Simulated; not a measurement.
# Rb: a listed cell, distorted in several ways

A set of self-consistent runs on Rb under random distortions, swapped elements, distortions that keep the symmetry, other functionals, to map its energy surface near the listed cell.

Program: an electronic-structure code. Level of theory: DFT PBEsol, scalar-relativistic, plane waves, PAW. These are calculated values, not measurements.

**1. The starting structure**

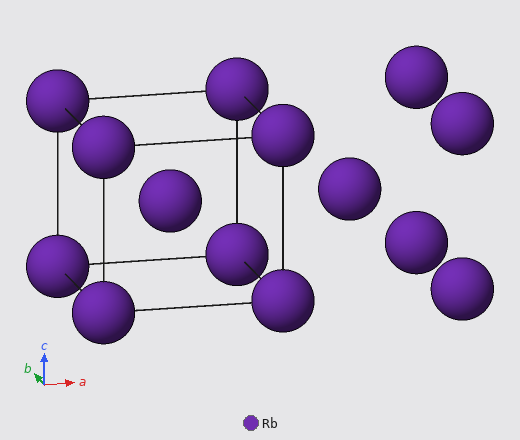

Start, viewed slightly off an axis; rubidium purple. 2×1×1 cells are drawn. Atoms on the faces are drawn again on the opposite ones. The cell drawn here is the conventional one.

Structure file:

```
Rb
1.0
    -2.95451    2.95451    2.73085
     2.95451   -2.95451    2.73085
     2.95451    2.95451   -2.73085
Rb
1
Direct
  0.00000 0.00000 0.00000
```

The structure comes from the Materials Project (structure only).

**2. A distortion that keeps the symmetry**

The change: strain xx, yy, zz, yz, xz, xy = +0.7, +0.7, +3.7, +0.0, +0.0, +0.0 %.

Contents of input.yaml:

```yaml
crystal:
  lattice:
    - [-2.9749570836, 2.9749570836, 2.8316680001]
    - [2.9749570836, -2.9749570836, 2.8316680001]
    - [2.9749570836, 2.9749570836, -2.8316680001]
  atoms:
    - { symbol: Rb, position: [0.0, 0.0, 0.0] }
basis:
  ecutwfc: 420
kpoints:
  mp_grid: { grid: [10, 10, 10] }
hamiltonian:
  xc: pbesol
scf:
  occupations: { method: gaussian, width: 0.1 }
output:
  forces: true
  stress: true
  eigenvalues: true
```

What it wrote, shortened:

```text
Warning: RAYON_NUM_THREADS=1 ignored (pool sized by the plan → 1); use --threads N
[...]
Pseudopotentials: kind: paw
Pseudopotential: Rb, paw, valence charge 9, recommended cutoff 420 eV (normal), Rb.paw
Functional definition: PBEsol
[...]
Crystal: 1 atoms, lattice volume = 100.245 Å³
Basis set: ecut = 420 eV, 1965 PW (Γ), exchange–correlation on 72×72×72 points (8 copies of the dense FFT grid, shifted against one another)
Bands: 9, of which v1, the nominal top of the filled ones, is band 5 counted from 1 (4 counted from 0)
Symmetry: 16 space group operations
Space group: I4/mmm (ITA 139), of the structure as read, at distance tolerance 4.6e-5 Å
k-points: 102 of 1000
[...]
SCF iter   1: F=—  HF=-3216.975654 eV  |F-HF|=—  |Δ(HF+E_count)|=         —  Δρ=6.22e-4  dr2=1.88e-4  ethr=1.77e-3  ⟨swp⟩=7.8  Hψ=7786  notcnv=0
[...]
SCF iter   6: F=-3216.976440 eV  HF=-3216.976440 eV  |F-HF|=2.74e-9  |Δ(HF+E_count)|=   4.16e-8  Δρ=2.36e-6  dr2=1.31e-8  ethr=1.11e-9  ⟨swp⟩=6.5  Hψ=4777  notcnv=0
[...]
SCF converged after 6 iterations
Free energy (F): -3216.976440 eV
[...]
E sigma→0 (E₀):  -3216.973564 eV
Entropy (-TS):   -0.005753 eV (-5.753 meV/atom)
Fermi energy:    1.495989 eV
[...]
--- Forces (eV/Å), atoms counted from 1 ---
  atom   1  Rb     0.00000000     0.00000000     0.00000000
[...]
--- Stress (GPa, compression-positive) ---
       -0.323784       0.000000       0.000000
        0.000000      -0.323784      -0.000000
       -0.000000      -0.000000      -0.338513
  P = ⅓ Tr σ = -0.3287 GPa (-3.287 kbar)
--- Band table (eV; the first three rows and the last of 102) ---
  k-point 0: bands = ["-27.4180", "-11.4696", "-11.4696", "-11.4695", "-0.3479", "4.9368", "5.1777", "5.1777", "5.8034"]
[...]
```

Wall time 2.7 s (1 thread of an x86-64 CPU, shared host); peak memory 0.44 GiB.

**3. One element swapped, cell strained: Rb → K, first probe**

Against the listed cell: K takes all sites of Rb, and lengths are scaled by 0.954 as a first guess of the size; strain xx, yy, zz, yz, xz, xy = +0.7, +0.7, -5.3, +0.0, +0.0, +0.0 %.

Contents of input.yaml:

```yaml
crystal:
  lattice:
    - [-2.8374217094, 2.8374217094, 2.4663651719]
    - [2.8374217094, -2.8374217094, 2.4663651719]
    - [2.8374217094, 2.8374217094, -2.4663651719]
  atoms:
    - { symbol: K, position: [0.0, 0.0, 0.0] }
basis:
  ecutwfc: 420
kpoints:
  mp_grid: { grid: [6, 6, 6] }
hamiltonian:
  xc: pbesol
scf:
  occupations: { method: gaussian, width: 0.1 }
output:
  forces: true
  stress: true
  eigenvalues: true
```

What it wrote, shortened:

```text
Warning: RAYON_NUM_THREADS=1 ignored (pool sized by the plan → 1); use --threads N
[...]
[... 1 set-up line as earlier in the session ...]
Pseudopotential: K, paw, valence charge 9, recommended cutoff 420 eV (normal), K.paw
[... 1 set-up line as earlier in the session ...]
[...]
Crystal: 1 atoms, lattice volume = 79.426 Å³
Basis set: ecut = 420 eV, 1569 PW (Γ), exchange–correlation on 64×64×64 points (8 copies of the dense FFT grid, shifted against one another)
Bands: 9, of which v1, the nominal top of the filled ones, is band 5 counted from 1 (4 counted from 0)
[... 1 set-up line as earlier in the session ...]
Space group: I4/mmm (ITA 139), of the structure as read, at distance tolerance 4.3e-5 Å
k-points: 30 of 216
[...]
SCF iter   1: F=—  HF=-1516.006166 eV  |F-HF|=—  |Δ(HF+E_count)|=         —  Δρ=1.13e-3  dr2=5.14e-4  ethr=1.77e-3  ⟨swp⟩=5.3  Hψ=1977  notcnv=0
[...]
SCF iter   6: F=-1516.005881 eV  HF=-1516.005881 eV  |F-HF|=4.37e-11  |Δ(HF+E_count)|=  1.96e-10  Δρ=2.76e-7  dr2=5.37e-11  ethr=1.36e-12  ⟨swp⟩=2.2  Hψ=1032  notcnv=0
[...]
SCF converged after 6 iterations
Free energy (F): -1516.005881 eV
[...]
E sigma→0 (E₀):  -1516.002901 eV
Entropy (-TS):   -0.005960 eV (-5.960 meV/atom)
Fermi energy:    1.416277 eV
[...]
--- Forces (eV/Å), atoms counted from 1 ---
  atom   1  K     -0.00000000     0.00000000     0.00000000
[...]
--- Stress (GPa, compression-positive) ---
       -0.358981       0.000000       0.000000
        0.000000      -0.358981       0.000000
        0.000000       0.000000      -0.220273
  P = ⅓ Tr σ = -0.3127 GPa (-3.127 kbar)
--- Band table (eV; the first three rows and the last of 30) ---
  k-point 0: bands = ["-30.6308", "-14.1476", "-14.1476", "-14.1475", "-0.6327", "5.1974", "5.9189", "5.9189", "6.0222"]
[...]
```

Run time: 0.89 s. Hardware: 1 thread of an x86-64 CPU, shared host; peak memory 0.36 GiB.

**4. Substitution of an element, cell strained: Rb → K**

input.yaml: that of step 3 with these lines changed.

```diff
@@ -10,3 +10,3 @@
 kpoints:
-  mp_grid: { grid: [6, 6, 6] }
+  mp_grid: { grid: [12, 12, 12] }
 hamiltonian:
@@ -19 +19,2 @@
   eigenvalues: true
+  populations: true
```

What it wrote, shortened:

```text
Warning: RAYON_NUM_THREADS=1 ignored (pool sized by the plan → 1); use --threads N
[...]
[... 3 set-up lines as earlier in the session ...]
[...]
Crystal: 1 atoms, lattice volume = 79.426 Å³
Basis set: ecut = 420 eV, 1569 PW (Γ), exchange–correlation on 64×64×64 points (8 copies of the dense FFT grid, shifted against one another)
Bands: 9, of which v1, the nominal top of the filled ones, is band 5 counted from 1 (4 counted from 0)
[... 2 set-up lines as earlier in the session ...]
k-points: 163 of 1728
[...]
SCF iter   1: F=—  HF=-1516.017437 eV  |F-HF|=—  |Δ(HF+E_count)|=         —  Δρ=1.12e-3  dr2=4.78e-4  ethr=1.77e-3  ⟨swp⟩=5.3  Hψ=10823  notcnv=0
[...]
SCF iter   6: F=-1516.017115 eV  HF=-1516.017115 eV  |F-HF|=2.08e-9  |Δ(HF+E_count)|=   4.07e-8  Δρ=1.83e-6  dr2=5.66e-9  ethr=8.92e-10  ⟨swp⟩=3.0  Hψ=6116  notcnv=0
[...]
SCF converged after 6 iterations
Free energy (F): -1516.017115 eV
[...]
E sigma→0 (E₀):  -1516.015293 eV
Entropy (-TS):   -0.003642 eV (-3.642 meV/atom)
Fermi energy:    1.412799 eV
[...]
--- Forces (eV/Å), atoms counted from 1 ---
  atom   1  K     -0.00000000     0.00000000     0.00000000
[...]
--- Stress (GPa, compression-positive) ---
       -0.392205       0.000000       0.000000
        0.000000      -0.392205      -0.000000
       -0.000000       0.000000      -0.205932
  P = ⅓ Tr σ = -0.3301 GPa (-3.301 kbar)
--- Band table (eV; the first three rows and the last of 163) ---
  k-point 0: bands = ["-30.6320", "-14.1489", "-14.1486", "-14.1486", "-0.6328", "5.1975", "5.9184", "5.9184", "6.0217"]
[...]
--- Löwdin populations: 1 site ---
  site symbol       q [e]
     0      K      8.9667
  spilling = 0.003699 (of n_electrons = 9.000000)
```

It took 4.3 s on 1 thread of an x86-64 CPU, shared host; peak memory 0.46 GiB.

Site by site:

| atom | Löwdin electrons |
| --- | --- |
| K1 | 8.97 |

**5. A random distortion, cell strained**

The change: strain xx, yy, zz, yz, xz, xy = +5.0, +5.0, +4.2, -0.3, -1.0, +0.1 %.

Contents of input.yaml:

```yaml
crystal:
  lattice:
    - [-3.1273300226, 3.0905097512, 2.8659890894]
    - [3.0727131187, -3.1085879464, 2.8264577207]
    - [3.1315845197, 3.1128424435, -2.8855479579]
  atoms:
    - { symbol: Rb, position: [0.0, 0.0, 0.0] }
basis:
  ecutwfc: 420
kpoints:
  mp_grid: { grid: [10, 10, 8] }
hamiltonian:
  xc: pbesol
scf:
  occupations: { method: gaussian, width: 0.1 }
output:
  forces: true
  stress: true
  eigenvalues: true
  populations: true
```

What it wrote, shortened:

```text
Warning: RAYON_NUM_THREADS=1 ignored (pool sized by the plan → 1); use --threads N
[...]
[... 3 set-up lines as earlier in the session ...]
[...]
Crystal: 1 atoms, lattice volume = 109.533 Å³
Basis set: ecut = 420 eV, 2127 PW (Γ), exchange–correlation on 72×72×72 points (8 copies of the dense FFT grid, shifted against one another)
Bands: 9, of which v1, the nominal top of the filled ones, is band 5 counted from 1 (4 counted from 0)
Symmetry: 2 space group operations
Space group: P-1 (ITA 2), of the structure as read, at distance tolerance 4.8e-5 Å
k-points: 404 of 800
[...]
SCF iter   1: F=—  HF=-3216.953652 eV  |F-HF|=—  |Δ(HF+E_count)|=         —  Δρ=6.03e-4  dr2=2.00e-4  ethr=1.77e-3  ⟨swp⟩=8.2  Hψ=31380  notcnv=0
[...]
SCF iter   6: F=-3216.954490 eV  HF=-3216.954490 eV  |F-HF|=5.62e-9  |Δ(HF+E_count)|=   6.38e-8  Δρ=2.59e-6  dr2=1.77e-8  ethr=1.11e-9  ⟨swp⟩=7.0  Hψ=19474  notcnv=0
[...]
SCF converged after 6 iterations
Free energy (F): -3216.954490 eV
[...]
E sigma→0 (E₀):  -3216.952293 eV
Entropy (-TS):   -0.004394 eV (-4.394 meV/atom)
Fermi energy:    1.192474 eV
[...]
--- Forces (eV/Å), atoms counted from 1 ---
  atom   1  Rb     0.00000000     0.00000000     0.00000000
[...]
--- Stress (GPa, compression-positive) ---
       -0.449420      -0.005097       0.008588
       -0.005097      -0.448797      -0.007115
        0.008588      -0.007115      -0.438227
  P = ⅓ Tr σ = -0.4455 GPa (-4.455 kbar)
--- Band table (eV; the first three rows and the last of 404) ---
  k-point 0: bands = ["-27.7934", "-11.8496", "-11.8494", "-11.8485", "-0.5485", "4.4391", "4.8369", "4.8508", "5.2465"]
[...]
--- Löwdin populations: 1 site ---
  site symbol       q [e]
     0     Rb      8.9654
  spilling = 0.003848 (of n_electrons = 9.000000)
```

Run time: 15 s. Hardware: 1 thread of an x86-64 CPU, shared host; peak memory 0.7 GiB.

Site by site:

| atom | Löwdin electrons |
| --- | --- |
| Rb1 | 8.97 |

**6. Substitution of an element, cell strained: Rb → Cs, first probe**

What differs from the listed cell: Cs takes all sites of Rb, and lengths are scaled by 1.065 as a first guess of the size; strain xx, yy, zz, yz, xz, xy = +2.3, +2.3, +0.8, +0.0, +0.0, +0.0 %.

Contents of input.yaml:

```yaml
crystal:
  lattice:
    - [-3.2187257995, 3.2187257995, 2.9314133622]
    - [3.2187257995, -3.2187257995, 2.9314133622]
    - [3.2187257995, 3.2187257995, -2.9314133622]
  atoms:
    - { symbol: Cs, position: [0.0, 0.0, 0.0] }
basis:
  ecutwfc: 420
kpoints:
  mp_grid: { grid: [4, 4, 4] }
hamiltonian:
  xc: pbesol
scf:
  occupations: { method: gaussian, width: 0.1 }
output:
  forces: true
  stress: true
  eigenvalues: true
```

What it wrote, shortened:

```text
Warning: RAYON_NUM_THREADS=1 ignored (pool sized by the plan → 1); use --threads N
[...]
[... 1 set-up line as earlier in the session ...]
Pseudopotential: Cs, paw, valence charge 9, recommended cutoff 420 eV (normal), Cs.paw
[... 1 set-up line as earlier in the session ...]
[...]
Crystal: 1 atoms, lattice volume = 121.480 Å³
Basis set: ecut = 420 eV, 2377 PW (Γ), exchange–correlation on 80×80×80 points (8 copies of the dense FFT grid, shifted against one another)
Bands: 9, of which v1, the nominal top of the filled ones, is band 5 counted from 1 (4 counted from 0)
[... 1 set-up line as earlier in the session ...]
Space group: I4/mmm (ITA 139), of the structure as read, at distance tolerance 5.0e-5 Å
k-points: 13 of 64
[...]
SCF iter   1: F=—  HF=-5585.747933 eV  |F-HF|=—  |Δ(HF+E_count)|=         —  Δρ=5.45e-4  dr2=5.12e-4  ethr=1.77e-3  ⟨swp⟩=6.0  Hψ=940  notcnv=0
[...]
SCF iter   6: F=-5585.748351 eV  HF=-5585.748351 eV  |F-HF|=2.00e-11  |Δ(HF+E_count)|=   1.53e-9  Δρ=2.75e-7  dr2=5.98e-11  ethr=2.32e-11  ⟨swp⟩=3.3  Hψ=484  notcnv=0
[...]
SCF converged after 6 iterations
Free energy (F): -5585.748351 eV
[...]
E sigma→0 (E₀):  -5585.738726 eV
Entropy (-TS):   -0.019251 eV (-19.251 meV/atom)
Fermi energy:    1.930836 eV
[...]
--- Forces (eV/Å), atoms counted from 1 ---
  atom   1  Cs    -0.00000000     0.00000000    -0.00000000
[...]
--- Stress (GPa, compression-positive) ---
       -0.111112       0.000000      -0.000000
        0.000000      -0.111112       0.000000
       -0.000000       0.000000      -0.221885
  P = ⅓ Tr σ = -0.1480 GPa (-1.480 kbar)
--- Band table (eV; the first three rows and the last of 13) ---
  k-point 0: bands = ["-21.9578", "-8.6828", "-8.6828", "-8.6773", "0.2989", "4.1529", "4.5469", "4.5469", "4.9420"]
[...]
```

Run time: 0.9 s. Hardware: 1 thread of an x86-64 CPU, shared host; peak memory 0.38 GiB.

**7. One element swapped, cell strained: Rb → Cs**

input.yaml: that of step 6 with these lines changed.

```diff
@@ -10,3 +10,3 @@
 kpoints:
-  mp_grid: { grid: [4, 4, 4] }
+  mp_grid: { grid: [10, 10, 10] }
 hamiltonian:
```

What it wrote, shortened:

```text
Warning: RAYON_NUM_THREADS=1 ignored (pool sized by the plan → 1); use --threads N
[...]
[... 3 set-up lines as earlier in the session ...]
[...]
Crystal: 1 atoms, lattice volume = 121.480 Å³
Basis set: ecut = 420 eV, 2377 PW (Γ), exchange–correlation on 80×80×80 points (8 copies of the dense FFT grid, shifted against one another)
Bands: 9, of which v1, the nominal top of the filled ones, is band 5 counted from 1 (4 counted from 0)
[... 2 set-up lines as earlier in the session ...]
k-points: 102 of 1000
[...]
SCF iter   1: F=—  HF=-5585.786135 eV  |F-HF|=—  |Δ(HF+E_count)|=         —  Δρ=4.99e-4  dr2=3.15e-4  ethr=1.77e-3  ⟨swp⟩=6.0  Hψ=7608  notcnv=0
[...]
SCF iter   6: F=-5585.786603 eV  HF=-5585.786603 eV  |F-HF|=6.09e-9  |Δ(HF+E_count)|=   1.16e-7  Δρ=1.71e-6  dr2=5.82e-9  ethr=1.11e-9  ⟨swp⟩=5.7  Hψ=4670  notcnv=0
[...]
SCF converged after 6 iterations
Free energy (F): -5585.786603 eV
[...]
E sigma→0 (E₀):  -5585.782633 eV
Entropy (-TS):   -0.007940 eV (-7.940 meV/atom)
Fermi energy:    1.919175 eV
[...]
--- Forces (eV/Å), atoms counted from 1 ---
  atom   1  Cs     0.00000000     0.00000000     0.00000000
[...]
--- Stress (GPa, compression-positive) ---
       -0.195983       0.000000      -0.000000
        0.000000      -0.195983       0.000000
        0.000000      -0.000000      -0.161086
  P = ⅓ Tr σ = -0.1844 GPa (-1.844 kbar)
--- Band table (eV; the first three rows and the last of 102) ---
  k-point 0: bands = ["-21.9630", "-8.6864", "-8.6864", "-8.6840", "0.2978", "4.1519", "4.5443", "4.5443", "4.9400"]
[...]
```

Wall time 3.9 s (1 thread of an x86-64 CPU, shared host); peak memory 0.46 GiB.

**8. Another functional, on a distorted cell: LDA**

What differs from the listed cell: strain xx, yy, zz, yz, xz, xy = -1.0, -1.0, -7.0, +0.0, +0.0, +0.0 %.

Contents of input.yaml:

```yaml
crystal:
  lattice:
    - [-2.9247599271, 2.9247599271, 2.5394948727]
    - [2.9247599271, -2.9247599271, 2.5394948727]
    - [2.9247599271, 2.9247599271, -2.5394948727]
  atoms:
    - { symbol: Rb, position: [0.0, 0.0, 0.0] }
basis:
  ecutwfc: 420
kpoints:
  mp_grid: { grid: [10, 10, 10] }
hamiltonian:
  xc: lda
scf:
  occupations: { method: gaussian, width: 0.1 }
output:
  forces: true
  stress: true
  eigenvalues: true
```

What it wrote, shortened:

```text
Warning: RAYON_NUM_THREADS=1 ignored (pool sized by the plan → 1); use --threads N
[...]
[... 2 set-up lines as earlier in the session ...]
Functional definition: SPW92
[...]
Crystal: 1 atoms, lattice volume = 86.894 Å³
Basis set: ecut = 420 eV, 1697 PW (Γ)
Bands: 9, of which v1, the nominal top of the filled ones, is band 5 counted from 1 (4 counted from 0)
[... 1 set-up line as earlier in the session ...]
Space group: I4/mmm (ITA 139), of the structure as read, at distance tolerance 4.4e-5 Å
k-points: 102 of 1000
[...]
SCF iter   1: F=—  HF=-3170.744272 eV  |F-HF|=—  |Δ(HF+E_count)|=         —  Δρ=2.68e-3  dr2=2.85e-3  ethr=1.77e-3  ⟨swp⟩=7.1  Hψ=7667  notcnv=0
[...]
SCF iter   6: F=-3170.744390 eV  HF=-3170.744390 eV  |F-HF|=5.46e-8  |Δ(HF+E_count)|=   5.69e-7  Δρ=7.37e-6  dr2=5.64e-8  ethr=1.11e-9  ⟨swp⟩=5.6  Hψ=5665  notcnv=0
[...]
SCF converged after 6 iterations
Free energy (F): -3170.744390 eV
[...]
E sigma→0 (E₀):  -3170.741651 eV
Entropy (-TS):   -0.005478 eV (-5.478 meV/atom)
Fermi energy:    1.885839 eV
[...]
--- Forces (eV/Å), atoms counted from 1 ---
  atom   1  Rb     0.00000000     0.00000000     0.00000000
[...]
--- Stress (GPa, compression-positive) ---
       -0.348805       0.000000       0.000000
        0.000000      -0.348805       0.000000
        0.000000       0.000000      -0.229580
  P = ⅓ Tr σ = -0.3091 GPa (-3.091 kbar)
--- Band table (eV; the first three rows and the last of 102) ---
  k-point 0: bands = ["-26.9314", "-10.9608", "-10.9608", "-10.9567", "-0.1317", "5.0851", "5.8736", "5.8736", "6.0123"]
[...]
```

Wall time 2.7 s (1 thread of an x86-64 CPU, shared host); peak memory 0.4 GiB.

**9. Substitution of an element, cell strained: Rb → Cs, first probe**

Against the listed cell: Cs takes all sites of Rb, and lengths are scaled by 1.065 as a first guess of the size; strain xx, yy, zz, yz, xz, xy = +0.6, +0.6, +0.6, +0.0, +0.0, +0.0 %.

Contents of input.yaml:

```yaml
crystal:
  lattice:
    - [-3.1672261867, 3.1672261867, 2.9274563178]
    - [3.1672261867, -3.1672261867, 2.9274563178]
    - [3.1672261867, 3.1672261867, -2.9274563178]
  atoms:
    - { symbol: Cs, position: [0.0, 0.0, 0.0] }
basis:
  ecutwfc: 420
kpoints:
  mp_grid: { grid: [4, 4, 4] }
hamiltonian:
  xc: pbesol
scf:
  occupations: { method: gaussian, width: 0.1 }
output:
  forces: true
  stress: true
  eigenvalues: true
```

What it wrote, shortened:

```text
[...]
SCF converged after 6 iterations
Free energy (F): -5585.750704 eV
[...]
E sigma→0 (E₀):  -5585.740139 eV
Entropy (-TS):   -0.021130 eV (-21.130 meV/atom)
Fermi energy:    2.069136 eV
[...]
--- Forces (eV/Å), atoms counted from 1 ---
  atom   1  Cs     0.00000000     0.00000000     0.00000000
[...]
--- Stress (GPa, compression-positive) ---
       -0.067682       0.000000      -0.000000
        0.000000      -0.067682      -0.000000
       -0.000000       0.000000      -0.171761
  P = ⅓ Tr σ = -0.1024 GPa (-1.024 kbar)
--- Band table (eV; the first three rows and the last of 13) ---
  k-point 0: bands = ["-21.8000", "-8.5205", "-8.5205", "-8.5159", "0.3996", "4.3395", "4.6781", "4.6781", "5.1614"]
[...]
```

It took 0.81 s on 1 thread of an x86-64 CPU, shared host; peak memory 0.36 GiB.

**10. One element swapped, cell strained: Rb → Cs**

input.yaml: that of step 9 with these lines changed.

```diff
@@ -10,3 +10,3 @@
 kpoints:
-  mp_grid: { grid: [4, 4, 4] }
+  mp_grid: { grid: [10, 10, 10] }
 hamiltonian:
```

What it wrote, shortened:

```text
Warning: RAYON_NUM_THREADS=1 ignored (pool sized by the plan → 1); use --threads N
[...]
[... 3 set-up lines as earlier in the session ...]
[...]
Crystal: 1 atoms, lattice volume = 117.465 Å³
Basis set: ecut = 420 eV, 2321 PW (Γ), exchange–correlation on 72×72×72 points (8 copies of the dense FFT grid, shifted against one another)
Bands: 9, of which v1, the nominal top of the filled ones, is band 5 counted from 1 (4 counted from 0)
[... 1 set-up line as earlier in the session ...]
Space group: I4/mmm (ITA 139), of the structure as read, at distance tolerance 4.9e-5 Å
k-points: 102 of 1000
[...]
SCF iter   1: F=—  HF=-5585.790426 eV  |F-HF|=—  |Δ(HF+E_count)|=         —  Δρ=5.01e-4  dr2=3.20e-4  ethr=1.77e-3  ⟨swp⟩=6.0  Hψ=7585  notcnv=0
[...]
SCF iter   6: F=-5585.790853 eV  HF=-5585.790853 eV  |F-HF|=5.88e-9  |Δ(HF+E_count)|=   1.11e-7  Δρ=1.59e-6  dr2=6.27e-9  ethr=1.11e-9  ⟨swp⟩=5.6  Hψ=4655  notcnv=0
[...]
SCF converged after 6 iterations
Free energy (F): -5585.790853 eV
[...]
E sigma→0 (E₀):  -5585.786721 eV
Entropy (-TS):   -0.008263 eV (-8.263 meV/atom)
Fermi energy:    2.056756 eV
[...]
--- Forces (eV/Å), atoms counted from 1 ---
  atom   1  Cs     0.00000000     0.00000000    -0.00000000
[...]
--- Stress (GPa, compression-positive) ---
       -0.144333       0.000000       0.000000
        0.000000      -0.144333      -0.000000
        0.000000      -0.000000      -0.118356
  P = ⅓ Tr σ = -0.1357 GPa (-1.357 kbar)
--- Band table (eV; the first three rows and the last of 102) ---
  k-point 0: bands = ["-21.8057", "-8.5246", "-8.5246", "-8.5228", "0.3982", "4.3382", "4.6754", "4.6754", "5.1591"]
[...]
```

It took 3.7 s on 1 thread of an x86-64 CPU, shared host; peak memory 0.45 GiB.

**11. Results**

| step | case | energy (meV/atom) | pressure (GPa) | largest force (eV/Å) | gap on the mesh (eV) |
| --- | --- | --- | --- | --- | --- |
| 2 | a distortion that keeps the symmetry | +0.0 | -0.3 | 0.00 | 0.00 |
| 4 | substitution of an element, cell strained: Rb → K | n/a | -0.3 | 0.00 | 0.00 |
| 5 | a random distortion, cell strained | +21.3* | -0.4 | 0.00 | 0.00 |
| 7 | one element swapped, cell strained: Rb → Cs | n/a | -0.2 | 0.00 | 0.00 |
| 8 | another functional, on a distorted cell: LDA | n/a | -0.3 | 0.00 | 0.00 |
| 10 | one element swapped, cell strained: Rb → Cs | n/a | -0.1 | 0.00 | 0.00 |

Energies are counted from step 2, with the smearing taken to zero; a star marks another k mesh, which can shift energies by itself, so starred rows don't rank against the others. Other atoms or functionals have another zero of energy (n/a). A gap of 0.00 means none on the mesh at this level.

With one atom in the cell, moving it shifts the whole crystal, so no force arises from that. The distorted cells of the listed formula and level show no gap on the mesh.
